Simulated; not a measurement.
# Lattice dynamics of Li2O (Fm-3m), part 2 of 3

How does Li2O (Fm-3m) vibrate, and is this structure a minimum?

DFT r2SCAN, scalar-relativistic, plane waves, PAW; PAW set soft_1.

So far. Step 3 (Relaxing to small forces for the phonons): The forces vanish by symmetry and the pressure is 0.006 GPa, within the tolerances set. The cell now holds 7.96 Å³/atom. The relaxed cell has a = 4.571 Å (conventional setting).

## Step 4: Zone-centre response

The zone centre comes first: it holds the modes that light can see, as far as symmetry allows. The response to a homogeneous field gives the Born charges and the dielectric tensor.

Contents of input.yaml:

```yaml
crystal:
  lattice:
    - [0.0, 2.2853788618, 2.2853788618]
    - [2.2853788618, 0.0, 2.2853788618]
    - [2.2853788618, 2.2853788618, 0.0]
  atoms:
    - { symbol: Li, position: [0.25, 0.25, 0.25] }
    - { symbol: Li, position: [0.75, 0.75, 0.75] }
    - { symbol: O, position: [0.0, 0.0, 0.0] }
kpoints:
  mp_grid: { grid: [8, 8, 8] }
hamiltonian:
  xc: r2scan
  pseudopotentials: { kind: paw, paw: { folder: soft_1 } }
scf:
  occupations: { method: fixed }
output:
  eigenvalues: true
phonons:
  method: dfpt
  dielectric: true
  rigid_motions: translations
```

Launch:

```sh
dft run input.yaml --threads 4 --pin off --max-ram 10240MiB --backend cpu --events-out ev --progress --plain --runs-dir out
```

Numbers of over 12 decimals in the logs are rounded to 6 here.

The log of the run:

```text
[...]
Crystal: 3 atoms, lattice volume = 23.873 Å³
Basis set: ecut = 500 eV, 609 PW (Γ), exchange–correlation on 240×240×240 points (1000 copies of the dense FFT grid, shifted against one another)
Bands: 10, of which v1, the nominal top of the filled ones, is band 6 counted from 1 (5 counted from 0)
Symmetry: 48 space group operations
k-points: 95 of 512 (irreducible under 4 space group operations, time reversal used)
[...]
SCF iter   1: F=—  HF=-981.667524 eV  |F-HF|=—  |Δ(HF+E_count)|=         —  Δρ=5.39e-2  dr2=5.28e-1  dr2_τ=7.50e-2  ethr=3.10e-3  ⟨swp⟩=4.0  Hψ=5097  notcnv=0  defer=145
[...]
SCF iter   8: F=-982.200632 eV  HF=-982.200632 eV  |F-HF|=4.43e-12  |Δ(HF+E_count)|=  1.64e-10  Δρ=2.67e-7  dr2=1.15e-11  dr2_τ=9.94e-13  ethr=1.00e-12  ⟨swp⟩=5.8  Hψ=4599  notcnv=0
the search or the solves at the SCF's close seem to have found levels that the self-consistency loop had missed (the run counts 3). By its estimate they hold under 1e-12 electrons; where the run keeps them, the occupations were computed again with them
SCF 1 converged in 8 iterations: F = -982.200632 eV  dr2 = 1.15e-11
[...]
DFPT response loops at Γ: preconditioner auto → none (the input reference at scf.mixing.eps_inf says where Resta's filter doesn't serve); β = 0.50; Broyden in place of MSR1
SCF converged after 8 iterations
Free energy (F): -982.200632 eV
[...]
Internal energy: -982.200632 eV  (E = F + TS)
E sigma→0 (E₀):  -982.200632 eV
Fermi energy:    2.691770 eV
[...]
--- Band table (eV; the first three rows and the last of 95) ---
[...]
--- Phonons (Γ-DFPT): 2 representative perturbations + reference, on 95 of 512 k-points (Σ response iterations 10) ---
  k mesh reduced under 4 symmetry operations, with k and −k counted as one. Each operation leaves every solved perturbation unchanged. A smaller set is not considered because the functional reads the kinetic-energy density
  ASR residual: 1.669e-4 → 0.000e0 eV/Å²; symmetrization residual: 3.679e-7 eV/Å²
  ASR residual per site (eV/Å²): 4.31e-6 4.31e-6 1.67e-4
  Γ frequencies (cm⁻¹): 0.00 0.00 0.00 461.03 461.03 461.03 547.04 547.04 547.04
  ε∞ (high-frequency dielectric tensor):
        2.734504    -0.000000     0.000000
        0.000000     2.734504     0.000000
       -0.000000     0.000000     2.734504
  ε⁰ (static dielectric tensor: ions relaxed, cell fixed):
        6.947696    -0.000000    -0.000000
       -0.000000     6.947696    -0.000000
       -0.000000    -0.000000     6.947696
  ε⁰ − ε∞ (ionic part):
        4.213192    -0.000000    -0.000000
       -0.000000     4.213192    -0.000000
       -0.000000    -0.000000     4.213192
  softest optical mode at Γ: 461.03 cm⁻¹; the repairs (sum rule, projections) moved no ω² at Γ by more than (1.72 cm⁻¹)²
  Born effective charges Z* (e; rows j = field, columns β = displacement):
    site 0:
         0.89848    0.00000    0.00000
        -0.00000    0.89848    0.00000
        -0.00000   -0.00000    0.89848
    site 1:
         0.89848    0.00000    0.00000
        -0.00000    0.89848   -0.00000
         0.00000   -0.00000    0.89848
    site 2:
        -1.79695   -0.00000   -0.00000
         0.00000   -1.79695   -0.00000
         0.00000    0.00000   -1.79695
  Z* charge neutrality: 3.904e-5 e pre-enforcement
  k-mesh period / interband length: 25.9 Å / 1.04 Å = 24.94 at k = (0.0000, 0.0000, 0.0000), direct gap 6.225 eV — 14 or more, which is no proof of convergence
  optical modes at Γ without the LO–TO term, one row a degenerate level:
      ω (cm⁻¹)  modes    IR ((D/Å)²/amu)
        461.03      3            30.0705
        547.04      3             0.0000
  optical modes at Γ + LO–TO along q̂ = [1.0000, 0.0000, 0.0000]:
      ω (cm⁻¹)  modes    IR ((D/Å)²/amu)
        461.03      2            20.0470
        547.04      3             0.0000
        734.87      1            10.0235
  optical modes at Γ + LO–TO along q̂ = [0.0000, 1.0000, 0.0000]:
      ω (cm⁻¹)  modes    IR ((D/Å)²/amu)
        461.03      2            20.0470
        547.04      3             0.0000
        734.87      1            10.0235
  optical modes at Γ + LO–TO along q̂ = [0.0000, 0.0000, 1.0000]:
      ω (cm⁻¹)  modes    IR ((D/Å)²/amu)
        461.03      2            20.0470
        547.04      3             0.0000
        734.87      1            10.0235
```

Wall time 15 s (4 threads of Arm Neoverse V1, shared host); peak memory 3.1 GiB; 56 s of CPU time.

Numbers from this step:

- sum-rule residual before enforcement: 1.67e-4 eV/Å²
- miss of the charge sum rule: 3.90e-5 e
- point group: m-3m
- highest optical mode at the zone centre (no LO-TO term): 547.0 cm⁻¹
- lowest optical zone-centre mode: 461.0 cm⁻¹
- mean high-frequency dielectric constant: 2.735
- largest Born charge (third of the trace): -1.797 e
- mean static dielectric constant: 6.948
- top of the zone-centre spectrum with the field: 734.9 cm⁻¹

Without the LO-TO term. Patterns of degenerate modes are one choice out of their space. The modes at Γ (shares of kinetic energy by element, %):

```csv
mode,frequency (cm⁻¹),symmetry,Li %,O %
1,0.0,acoustic,46,54
2,0.0,acoustic,46,54
3,0.0,acoustic,46,54
4,461.0,T1u,54,46
5,461.0,T1u,54,46
6,461.0,T1u,54,46
7,547.0,T2g,100,0
8,547.0,T2g,100,0
9,547.0,T2g,100,0
```

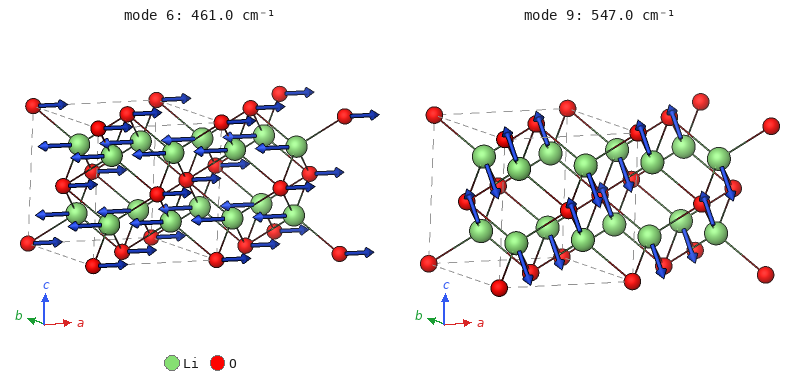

Displacement patterns of modes 6 and 9 at Γ; arrows are exaggerated. 2×1×1 conventional cells are drawn. Some periodic images of atoms are drawn too.

Optical modes at the zone centre, without and with the macroscopic field of the longitudinal modes; each column is sorted by frequency, so a row need not hold one and the same mode. Modes with and without the field, by row:

```csv
rank among optical modes,no field (cm⁻¹),"q along (1, 0, 0) (cm⁻¹)"
1,461,461
2,461,461
3,461,547
4,547,547
5,547,547
6,547,734.9
```

Born charge (rows field, columns displacement) (e), principal values of the symmetric part by kind of site:

```csv
atom,atoms with these values,low,middle,high,mean
Li1,2,0.90,0.90,0.90,0.90
O3,1,-1.80,-1.80,-1.80,-1.80
```

In full for Li1:

```
0.90 0.00 0.00
0.00 0.90 0.00
0.00 0.00 0.90
```

High-frequency dielectric tensor:

```
2.73 0.00 0.00
0.00 2.73 0.00
0.00 0.00 2.73
```

Static dielectric tensor (ions relaxed, fixed cell):

```
6.95 0.00 0.00
0.00 6.95 0.00
0.00 0.00 6.95
```

Transverse modes. Infrared lines, with heights relative to the strongest:

```csv
position (cm⁻¹),label,relative intensity
461,T1u,100
547,T2g,0.0
```

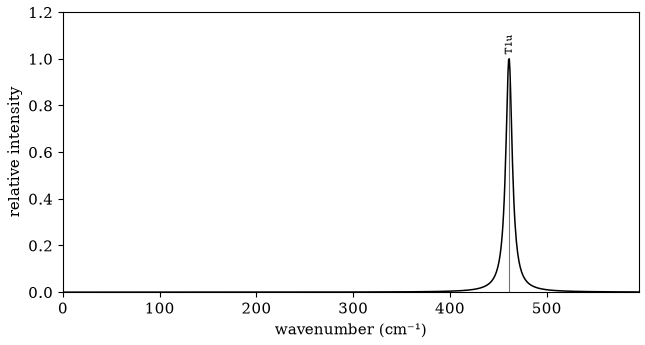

The infrared spectrum, broadened with Lorentzians of width 8 cm⁻¹; bars mark the lines.

Before it was imposed, the acoustic sum rule was missed by 1.7e-4 eV/Å² and the charge sum rule by 3.9e-5 e. Small misses are needed for a sound result but don't prove that mesh and cutoff are converged. The lowest optical mode is real, 461 cm⁻¹.

## Step 5: Response at finite wavevector

Stability and thermal properties need the whole zone. Linear response on a 4×4×4 q mesh gives force constants as far as a supercell of that size would, and the tensors from the zone-centre run are typed in so that the long-range dipole term is interpolated apart.

input.yaml, the sections that differ from step 4:

```yaml
phonons:
  method: dfpt
  qmesh: [4, 4, 4]
  temperatures: { t_max: 1000, t_step: 50 }
  qpath:
    path:
      - [[0.0, 0.0, 0.0], [0.5, 0.0, 0.5], [0.625, 0.25, 0.625]]
      - [[0.375, 0.375, 0.75], [0.0, 0.0, 0.0], [0.5, 0.5, 0.5], [0.5, 0.25, 0.75], [0.5, 0.0, 0.5]]
    npoints: 10
  non_analytic_term:
    high_frequency_dielectric_tensor: [[2.7345, 0.0, 0.0], [0.0, 2.7345, 0.0], [0.0, 0.0, 2.7345]]
    born_effective_charges:
      - { species: Li, tensor: [[0.8985, 0.0, 0.0], [0.0, 0.8985, 0.0], [0.0, 0.0, 0.8985]] }
      - { species: Li, tensor: [[0.8985, 0.0, 0.0], [0.0, 0.8985, 0.0], [0.0, 0.0, 0.8985]] }
      - { species: O, tensor: [[-1.797, 0.0, 0.0], [0.0, -1.797, 0.0], [0.0, 0.0, -1.797]] }
    source: "zone-centre run at this cell"
# crystal, kpoints, hamiltonian, scf, output: as in step 4
```

The log of the run:

```text
Warning: phonons: the dynamical matrix that this run interpolates holds no multipole term above the dipole-dipole one, and a site of this crystal is no centre of inversion, so its interpolated transverse optical and acoustic branches and sound speeds can stay off near Gamma, and the density of states and the thermodynamics with them. What a run solves at a wave vector of phonons.qpoints, Gamma apart, where the deck admits one, is free of this, and under fd what a larger phonons.supercell samples
[...]
Crystal: 3 atoms, lattice volume = 23.873 Å³
Basis set: ecut = 500 eV, 609 PW (Γ), exchange–correlation on 240×240×240 points (1000 copies of the dense FFT grid, shifted against one another)
Bands: 10, of which v1, the nominal top of the filled ones, is band 6 counted from 1 (5 counted from 0)
Symmetry: 48 space group operations
k-points: 95 of 512 (irreducible under 4 space group operations, time reversal used)
[...]
SCF iter   1: F=—  HF=-981.667524 eV  |F-HF|=—  |Δ(HF+E_count)|=         —  Δρ=5.39e-2  dr2=5.28e-1  dr2_τ=7.50e-2  ethr=3.10e-3  ⟨swp⟩=4.0  Hψ=5097  notcnv=0  defer=145
[...]
SCF iter   9: F=-982.200632 eV  HF=-982.200632 eV  |F-HF|=1.14e-13  |Δ(HF+E_count)|=  1.36e-12  Δρ=1.03e-8  dr2=2.65e-14  dr2_τ=9.07e-16  ethr=1.00e-12  ⟨swp⟩=4.8  Hψ=4016  notcnv=0
[...]
SCF 1 converged in 9 iterations: F = -982.200632 eV  dr2 = 2.65e-14
[...]
NSCF: frozen V_eff on 29 k-points
[...]
SCF converged after 9 iterations
Free energy (F): -982.200632 eV
[...]
Internal energy: -982.200632 eV  (E = F + TS)
E sigma→0 (E₀):  -982.200632 eV
Fermi energy:    2.691774 eV
[...]
--- Band table (eV; the first three rows and the last of 95) ---
[...]
ASR residual: 1.066e-5 → 0.000e0 eV/Å²; symmetrization residual: 3.621e-7 eV/Å²
  ASR residual per site (eV/Å²): 1.89e-6 1.89e-6 1.07e-5
  Γ frequencies (cm⁻¹): 0.00 0.00 0.00 461.03 461.03 461.03 547.04 547.04 547.04
--- Phonons (arbitrary-q DFPT): 8 irreducible q on the 4×4×4 mesh ---
  q = [0.0000, 0.0000, 0.0000] (star 1, of the zone-centre solve; hermiticity 1.25e-7, symmetrization 2.58e-14): -0.00 -0.00 -0.00 461.03 461.03 461.03 547.04 547.04 547.04
  q = [0.0000, 0.0000, 0.2500] (star 8, 2 solved perturbations on 288 of 512 k-point pairs; hermiticity 4.08e-7, symmetrization 1.73e-13): 191.33 191.33 273.07 461.74 461.74 525.18 525.18 547.31 691.54
[...]
q = [0.0000, 0.2500, 0.2500] (star 6, 4 solved perturbations in 528 linear systems a pass and spin channel, the states on 164 of 512 k-point pairs; hermiticity 2.38e-7, symmetrization 1.65e-14): 187.99 187.99 339.46 426.18 431.87 431.87 575.57 575.57 738.43
[...]
sum rule: each row above includes the acoustic sum rule's correction from the zone centre's row sums; it moved no ω² by more than (0.43 cm⁻¹)²
  mesh force constants: q→R imaginary residual 4.02e-18; ASR residual 1.066e-5 → 0.000e0 eV/Å²; symmetrization residual 8.882e-15 eV/Å²
  interpolated dispersion: 63 rows × 9 modes
  density of states and harmonic sums: on the 24×24×24 q-mesh, interpolated from the force constants of a 4×4×4 supercell (with the dipole–dipole term of supplied tensors)
  largest difference from the sums on the solved wave vectors: F 8.66e-3 eV, S 1.28e-5 and C_V 3.95e-6 eV/K
  zero-point energy: 0.248946 eV/cell   skipped modes (ω ≤ 0): 3   left out of the sums: 2.41e-5 of the cell's modes: C_V's classical limit lies that fraction below 3 k_B per atom; for a crystal, a wire or a layer, F and S can be off by more, and a phonons.interpolated_qmesh denser along its periods is the remedy for the sampling
```

Wall time 2.6 min (4 threads); peak memory 4.2 GiB.

Numbers from this step:

- sum-rule residual before enforcement: 1.07e-5 eV/Å²
- lowest frequency on the path: 0 cm⁻¹
- highest frequency on the path or at a solved wavevector: 745.7 cm⁻¹
- mean frequency: 446.2 cm⁻¹
- Debye temperature (second moment): 869 K
- logarithmic mean frequency: 421.2 cm⁻¹
- lowest mode on the q mesh (acoustic modes at Γ apart): 188.0 cm⁻¹
- zero-point energy per atom: 82.98 meV
- heat capacity at 300 K: 17.16 J/(mol atoms K)
- vibrational entropy at 300 K: 11.91 J/(mol atoms K)

Frequencies (cm⁻¹) solved at each irreducible wavevector; negative means imaginary. Frequencies by wavevector, by row:

```csv
q in reciprocal lattice units,star,mode 1,mode 2,mode 3,mode 4,mode 5,mode 6,mode 7,mode 8,mode 9
0 0 0,1,0,0,0,461,461,461,547,547,547
0 0 0.25,8,191.3,191.3,273.1,461.7,461.7,525.2,525.2,547.3,691.5
0 0 -0.5,4,287.1,287.1,421,467.3,467.3,488.2,488.2,586,586.6
0 0.25 0.25,6,188,188,339.5,426.2,431.9,431.9,575.6,575.6,738.4
0 0.25 -0.5,24,295,320.9,336.2,399.3,403.5,467.3,565.9,592.7,691.5
0 0.25 -0.25,12,242.9,298.5,390.5,429.2,435.1,468.4,511.3,610.2,661.5
0 -0.5 -0.5,3,249.3,292.2,292.2,379.5,379.5,482.1,602.6,602.6,745.7
0.25 -0.5 -0.25,6,267.2,275.9,387.3,434.9,434.9,476.4,476.4,657.2,676.8
```

Interpolated from a 4×4×4 q mesh, with the LO-TO term (at Γ the limit along the path; where Γ stands inside the path, tables give the limit on arrival). Phonon branches along the path, in cm⁻¹:

```csv
point,branch 1,branch 2,branch 3,branch 4,branch 5,branch 6,branch 7,branch 8,branch 9
Γ,0,0,0,461,461,547,547,547,735
X,249,292,292,380,380,482,603,603,746
U,260,340,357,360,421,461,574,603,702
jump to K,260,340,357,360,421,461,574,603,702
Γ,0,0,0,461,461,547,547,547,735
L,287,287,421,467,467,488,488,586,587
W,267,276,387,435,435,476,476,657,677
X,249,292,292,380,380,482,603,603,746
```

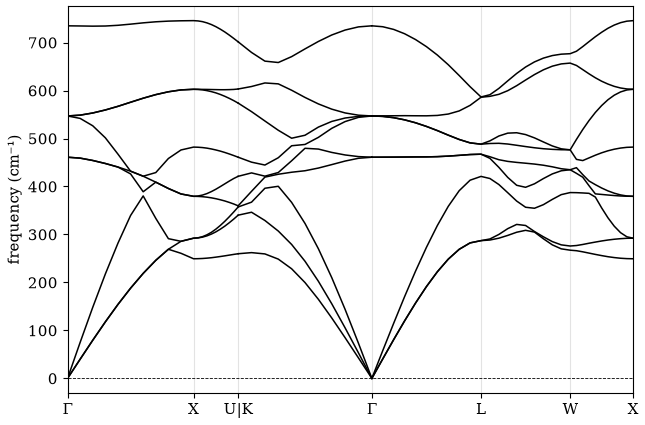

Phonon branches along the path.

The phonon density of states has structure finer than the step of the table below, so its rows give means over 25 cm⁻¹, whole bins alone (the curve runs from 5 to 745 cm⁻¹). Peaks (cm⁻¹: height): 285.0: 0.0245, 405.0: 0.0327, 435.0: 0.0338, 465.0: 0.0349, 605.0: 0.0196, 675.0: 0.0122.

Tetrahedra on a 24×24×24 mesh, mean over bins of 10 cm-1. Interpolated from a 4×4×4 q mesh. Phonon density of states against wavenumber; means over each step:

```csv
wavenumber (cm⁻¹),phonon density of states (1/cm⁻¹/cell)
25,4.5e-5
50,2.1e-4
75,4.9e-4
100,8.9e-4
125,0.00145
150,0.00220
175,0.00321
200,0.00460
225,0.00667
250,0.0128
275,0.0227
300,0.0213
325,0.0147
350,0.0126
375,0.0167
400,0.0257
425,0.0303
450,0.0292
475,0.0265
500,0.0141
525,0.0141
550,0.0148
575,0.0160
600,0.0177
625,0.0114
650,0.00856
675,0.0113
700,0.00992
725,0.00816
```

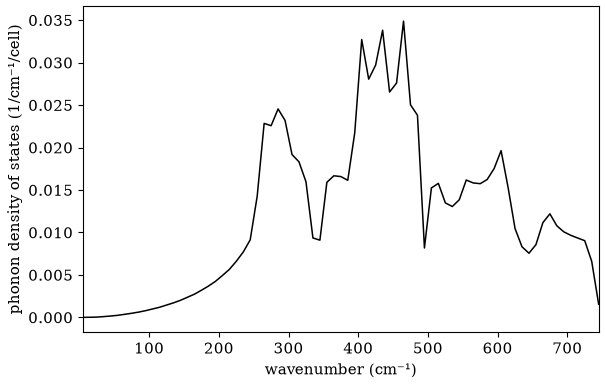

Phonon density of states against wavenumber.

[end of part 2 of 3]

[Logs are printed without paths, hosts, clocks, repeated set-up lines and the standing remarks that a program may print on its own settings, such as how far it seeks lower states.]

[Hosts, paths, dates, database ids (printed as entryN), source tags and the programs' standing remarks are cut or masked in the printed files.]
